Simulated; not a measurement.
**AlGaN2: shifting one sublattice**

This session takes AlGaN2 and sets out to map the energy as every Al atom is pushed off its site.

Program: an electronic-structure code. Level of theory: DFT LDA, scalar-relativistic, plane waves, PAW. These are calculated values, not measurements.

## 1. The starting structure

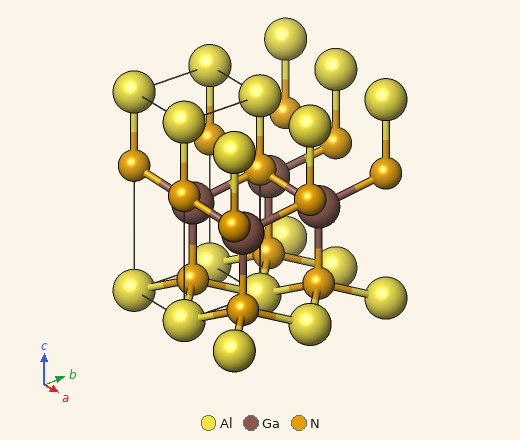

Start, viewed slightly off an axis; aluminium yellow, gallium brown, nitrogen amber. 2×2×1 cells are drawn. Atoms on the faces are drawn again on the opposite ones.

Structure file:

```xyz
4
Lattice="3.1453 0.0000 0.0000 -1.5726 2.7239 0.0000 0.0000 0.0000 5.0969" Properties=species:S:1:pos:R:3 pbc="T T T"
Al    0.0000    0.0000    5.0931
Ga    1.5726    0.9080    2.5340
N     1.5726    0.9080    0.5699
N     0.0000    0.0000    3.2017
```

It goes back to an entry of the Materials Project, which need not be the stable form.

The cell is taken as given, not relaxed at this level.

## 2. Zero of energy

Reference values: F = -4971.9035 eV; pressure -4.99 GPa; largest force 0.178 eV/Å; gap on the mesh 2.89 eV. It was computed beforehand with the settings of the runs below.

## 3. Setting up shifting one sublattice

Every Al atom is moved by x along the Cartesian unit vector (0.577, 0.577, 0.577); the cell and all other atoms stay fixed. Forces below are components along that vector, summed over the moved atoms.

## 4. x = -0.500 Å

File input.yaml:

```yaml
crystal:
  lattice:
    - [3.1452826441, 0.0, 0.0]
    - [-1.572641322, 2.7238946719, 0.0]
    - [0.0, 0.0, 5.09689373]
  atoms:
    - { symbol: Al, position: [-0.1447697561, -0.1059788169, 0.9426263061] }
    - { symbol: Ga, position: [0.6666666667, 0.3333333333, 0.49717421] }
    - { symbol: "N", position: [0.6666666667, 0.3333333333, 0.11180364] }
    - { symbol: "N", position: [0.0, 0.0, 0.62815839] }
basis:
  ecutwfc: 420
kpoints:
  mp_grid: { grid: [12, 12, 6] }
hamiltonian:
  xc: lda
scf:
  occupations: { method: gaussian, width: 0.05 }
output:
  forces: true
  stress: true
  eigenvalues: true
```

The run is started by

```
$ dft run input.yaml --threads 1 --pin off --max-ram 2560MiB --backend cpu --events-out ev --progress --plain --runs-dir out
```

The log of the run, cut to the lines that bear on the results:

```text
Warning: RAYON_NUM_THREADS=1 ignored (pool sized by the plan → 1); use --threads N
[...]
Pseudopotentials: kind: paw
Pseudopotential: Al, paw, valence charge 3, recommended cutoff 420 eV (normal), Al.paw
Pseudopotential: Ga, paw, valence charge 13, recommended cutoff 420 eV (normal), Ga.paw
Pseudopotential: N, paw, valence charge 5, recommended cutoff 420 eV (normal), N.paw
Functional definition: SPW92
[...]
Crystal: 4 atoms, lattice volume = 43.667 Å³
Basis set: ecut = 420 eV, 845 PW (Γ)
Bands: 17, of which v1, the nominal top of the filled ones, is band 13 counted from 1 (12 counted from 0)
Symmetry: 1 space group operations
Space group: P1 (ITA 1), of the structure as read, at distance tolerance 3.5e-5 Å
k-points: 436 of 864 (time reversal used)
[...]
SCF iter   1: F=—  HF=-4970.367424 eV  |F-HF|=—  |Δ(HF+E_count)|=         —  Δρ=1.10e-2  dr2=5.24e-2  ethr=1.77e-3  ⟨swp⟩=5.3  Hψ=38054  notcnv=0
[...]
SCF iter   6: F=-4970.351853 eV  HF=-4970.351853 eV  |F-HF|=1.46e-8  |Δ(HF+E_count)|=   4.00e-8  Δρ=9.74e-6  dr2=3.63e-8  ethr=3.85e-10  ⟨swp⟩=5.0  Hψ=32976  notcnv=0
[...]
SCF converged after 6 iterations
Free energy (F): -4970.351853 eV
[...]
E sigma→0 (E₀):  -4970.351853 eV
Fermi energy:    9.873570 eV
[...]
--- Forces (eV/Å), atoms counted from 1 ---
  atom   1  Al    -0.21906993     1.91747948     7.55823047
  atom   2  Ga    -0.05405156    -0.21044956    -2.68133424
  atom   3  N     -0.10287081    -2.07805165    -0.47626852
  atom   4  N      0.37601673     0.37105544    -4.40068474
[...]
--- Stress (GPa, compression-positive) ---
       -3.439471      -0.282203      -2.334783
       -0.282203       2.039788      -7.488230
       -2.334781      -7.488229      17.319079
  P = ⅓ Tr σ = 5.3065 GPa (53.065 kbar)
--- Band table (eV; the first three rows and the last of 436) ---
  k-point 0: bands = ["-8.0291", "-6.0816", "-5.6889", "-5.6821", "-5.3879", "-5.3749", "-3.9307", "1.3158", "6.7120", "6.7825", "7.5687", "8.0872", "9.3477", "10.3992", "13.8898", "17.0205", "18.1073"]
[...]
```

Wall time 67 s (1 thread of AMD EPYC (Zen 3), shared host); peak memory 0.61 GiB.

## 5. At x = 0.375 Å

Changes to input.yaml since step 4:

```diff
@@ -6,3 +6,3 @@
   atoms:
-    - { symbol: Al, position: [-0.1447697561, -0.1059788169, 0.9426263061] }
+    - { symbol: Al, position: [0.1085773171, 0.0794841127, 1.0417418679] }
     - { symbol: Ga, position: [0.6666666667, 0.3333333333, 0.49717421] }
```

The run is started by

```
$ dft run input.yaml --threads 1 --pin off --max-ram 2560MiB --backend cpu --events-out ev --progress --plain --runs-dir out
```

The log of the run, cut to the lines that bear on the results:

```text
Warning: RAYON_NUM_THREADS=1 ignored (pool sized by the plan → 1); use --threads N
[...]
[... 5 set-up lines as earlier in the session ...]
[...]
Crystal: 4 atoms, lattice volume = 43.667 Å³
Basis set: ecut = 420 eV, 845 PW (Γ)
Bands: 17, of which v1, the nominal top of the filled ones, is band 13 counted from 1 (12 counted from 0)
[... 2 set-up lines as earlier in the session ...]
k-points: 436 of 864 (time reversal used)
[...]
SCF iter   1: F=—  HF=-4970.287030 eV  |F-HF|=—  |Δ(HF+E_count)|=         —  Δρ=1.13e-2  dr2=5.75e-2  ethr=1.77e-3  ⟨swp⟩=5.3  Hψ=37916  notcnv=0
[...]
SCF iter   6: F=-4970.269860 eV  HF=-4970.269860 eV  |F-HF|=2.61e-8  |Δ(HF+E_count)|=   1.37e-8  Δρ=4.88e-6  dr2=1.79e-8  ethr=3.85e-10  ⟨swp⟩=5.0  Hψ=35452  notcnv=0
[...]
SCF converged after 6 iterations
Free energy (F): -4970.269860 eV
[...]
E sigma→0 (E₀):  -4970.269860 eV
Fermi energy:    9.814783 eV
[...]
--- Forces (eV/Å), atoms counted from 1 ---
  atom   1  Al    -8.72296102    -5.16120915    -4.43156238
  atom   2  Ga     0.16886681     0.10855420     1.64429728
  atom   3  N      8.26703063     4.74524882     2.49178521
  atom   4  N      0.28709660     0.30743432     0.29543665
[...]
--- Stress (GPa, compression-positive) ---
       27.391230      17.328528       8.583908
       17.328528      -0.368130       4.008134
        8.583907       4.008133      -6.906254
  P = ⅓ Tr σ = 6.7056 GPa (67.056 kbar)
--- Band table (eV; the first three rows and the last of 436) ---
  k-point 0: bands = ["-7.4660", "-6.1077", "-4.9138", "-4.9130", "-4.6787", "-4.6676", "-3.7852", "1.6420", "5.8564", "6.9139", "8.3339", "8.5976", "8.6339", "10.9956", "13.3442", "17.8334", "18.1482"]
[...]
```

It took 66 s on 1 thread of AMD EPYC (Zen 3), shared host; peak memory 0.62 GiB.

## 6. x = -0.250 Å

Changes to input.yaml since step 5:

```diff
@@ -6,3 +6,3 @@
   atoms:
-    - { symbol: Al, position: [0.1085773171, 0.0794841127, 1.0417418679] }
+    - { symbol: Al, position: [-0.0723848781, -0.0529894084, 0.9709450381] }
     - { symbol: Ga, position: [0.6666666667, 0.3333333333, 0.49717421] }
```

The run is started by

```
$ dft run input.yaml --threads 1 --pin off --max-ram 2560MiB --backend cpu --events-out ev --progress --plain --runs-dir out
```

The log of the run, cut to the lines that bear on the results:

```text
Warning: RAYON_NUM_THREADS=1 ignored (pool sized by the plan → 1); use --threads N
[...]
[... 5 set-up lines as earlier in the session ...]
[...]
Crystal: 4 atoms, lattice volume = 43.667 Å³
Basis set: ecut = 420 eV, 845 PW (Γ)
Bands: 17, of which v1, the nominal top of the filled ones, is band 13 counted from 1 (12 counted from 0)
[... 2 set-up lines as earlier in the session ...]
k-points: 436 of 864 (time reversal used)
[...]
SCF iter   1: F=—  HF=-4971.476189 eV  |F-HF|=—  |Δ(HF+E_count)|=         —  Δρ=1.17e-2  dr2=6.36e-2  ethr=1.77e-3  ⟨swp⟩=5.1  Hψ=37152  notcnv=0
[...]
SCF iter   6: F=-4971.456963 eV  HF=-4971.456963 eV  |F-HF|=4.67e-8  |Δ(HF+E_count)|=   4.32e-8  Δρ=1.09e-5  dr2=6.87e-8  ethr=3.85e-10  ⟨swp⟩=5.2  Hψ=35620  notcnv=0
[...]
SCF converged after 6 iterations
Free energy (F): -4971.456963 eV
[...]
E sigma→0 (E₀):  -4971.456963 eV
Fermi energy:    9.696705 eV
[...]
--- Forces (eV/Å), atoms counted from 1 ---
  atom   1  Al     0.78370951     1.52844363     3.41417333
  atom   2  Ga    -0.05239644    -0.08429450    -1.24401928
  atom   3  N     -0.66332857    -1.37765294    -0.33761136
  atom   4  N     -0.06796639    -0.06647617    -1.83269726
[...]
--- Stress (GPa, compression-positive) ---
       -6.904583      -1.484138      -1.067540
       -1.484138      -1.980036      -2.739228
       -1.067538      -2.739228       4.212703
  P = ⅓ Tr σ = -1.5573 GPa (-15.573 kbar)
--- Band table (eV; the first three rows and the last of 436) ---
  k-point 0: bands = ["-7.5718", "-6.0662", "-5.3533", "-5.3506", "-5.0664", "-5.0619", "-3.9686", "1.4363", "7.1024", "7.3095", "7.7571", "7.9464", "8.5465", "10.8469", "13.8180", "17.4668", "18.3937"]
[...]
```

Wall time 69 s (1 thread of AMD EPYC (Zen 3), shared host); peak memory 0.61 GiB.

## 7. x = 0.125 Å

Changes to input.yaml since step 6:

```diff
@@ -6,3 +6,3 @@
   atoms:
-    - { symbol: Al, position: [-0.0723848781, -0.0529894084, 0.9709450381] }
+    - { symbol: Al, position: [0.036192439, 0.0264947042, 1.013423136] }
     - { symbol: Ga, position: [0.6666666667, 0.3333333333, 0.49717421] }
```

The run is started by

```
$ dft run input.yaml --threads 1 --pin off --max-ram 2560MiB --backend cpu --events-out ev --progress --plain --runs-dir out
```

The log of the run, cut to the lines that bear on the results:

```text
Warning: RAYON_NUM_THREADS=1 ignored (pool sized by the plan → 1); use --threads N
[...]
[... 5 set-up lines as earlier in the session ...]
[...]
Crystal: 4 atoms, lattice volume = 43.667 Å³
Basis set: ecut = 420 eV, 845 PW (Γ)
Bands: 17, of which v1, the nominal top of the filled ones, is band 13 counted from 1 (12 counted from 0)
[... 2 set-up lines as earlier in the session ...]
k-points: 436 of 864 (time reversal used)
[...]
SCF iter   1: F=—  HF=-4971.781444 eV  |F-HF|=—  |Δ(HF+E_count)|=         —  Δρ=1.17e-2  dr2=6.26e-2  ethr=1.77e-3  ⟨swp⟩=5.2  Hψ=37108  notcnv=0
[...]
SCF iter   6: F=-4971.762591 eV  HF=-4971.762591 eV  |F-HF|=8.77e-8  |Δ(HF+E_count)|=   1.98e-8  Δρ=9.00e-6  dr2=8.42e-8  ethr=3.85e-10  ⟨swp⟩=5.2  Hψ=35588  notcnv=0
[...]
SCF converged after 6 iterations
Free energy (F): -4971.762591 eV
[...]
E sigma→0 (E₀):  -4971.762591 eV
Fermi energy:    9.752852 eV
[...]
--- Forces (eV/Å), atoms counted from 1 ---
  atom   1  Al    -1.48361395    -1.19853213    -1.45275277
  atom   2  Ga     0.04134847     0.03484738     0.58521330
  atom   3  N      1.33571280     1.05545048     0.64730541
  atom   4  N      0.10654733     0.10822986     0.22008813
[...]
--- Stress (GPa, compression-positive) ---
       -0.191907       2.899706       1.567283
        2.899706      -5.235312       1.078051
        1.567283       1.078050      -6.942323
  P = ⅓ Tr σ = -4.1232 GPa (-41.232 kbar)
--- Band table (eV; the first three rows and the last of 436) ---
  k-point 0: bands = ["-7.3028", "-6.1159", "-4.9985", "-4.9976", "-4.7400", "-4.7375", "-3.8406", "1.6021", "6.6703", "7.0640", "8.1956", "8.3462", "8.3783", "11.1274", "13.5685", "17.8556", "18.4708"]
[...]
```

Run time: 77 s. Hardware: 1 thread of AMD EPYC (Zen 3), shared host; peak memory 0.61 GiB.

## 8. At x = 0.500 Å

Changes to input.yaml since step 7:

```diff
@@ -6,3 +6,3 @@
   atoms:
-    - { symbol: Al, position: [0.036192439, 0.0264947042, 1.013423136] }
+    - { symbol: Al, position: [0.1447697561, 0.1059788169, 1.0559012339] }
     - { symbol: Ga, position: [0.6666666667, 0.3333333333, 0.49717421] }
```

The run is started by

```
$ dft run input.yaml --threads 1 --pin off --max-ram 2560MiB --backend cpu --events-out ev --progress --plain --runs-dir out
```

The log of the run, cut to the lines that bear on the results:

```text
[...]
SCF converged after 6 iterations
Free energy (F): -4968.523744 eV
[...]
E sigma→0 (E₀):  -4968.523744 eV
Fermi energy:    9.771157 eV
[...]
--- Forces (eV/Å), atoms counted from 1 ---
  atom   1  Al   -16.27927066    -8.56428145    -6.09855722
  atom   2  Ga     0.27400709     0.15650788     2.14631545
  atom   3  N     15.67473862     8.03922463     3.88733986
  atom   4  N      0.33055081     0.36856962     0.06483453
[...]
--- Stress (GPa, compression-positive) ---
       57.358985      31.278798      14.192712
       31.278797       5.384907       6.062227
       14.192708       6.062225      -5.532878
  P = ⅓ Tr σ = 19.0703 GPa (190.703 kbar)
--- Band table (eV; the first three rows and the last of 436) ---
  k-point 0: bands = ["-7.5832", "-6.1228", "-4.9273", "-4.9264", "-4.7050", "-4.6867", "-3.7869", "1.6260", "5.6201", "6.7766", "8.3535", "8.6531", "8.6855", "10.8568", "13.2406", "17.7310", "18.0292"]
[...]
```

Run time: 85 s. Hardware: 1 thread of AMD EPYC (Zen 3), shared host; peak memory 0.61 GiB.

[end of part 1 of 2]
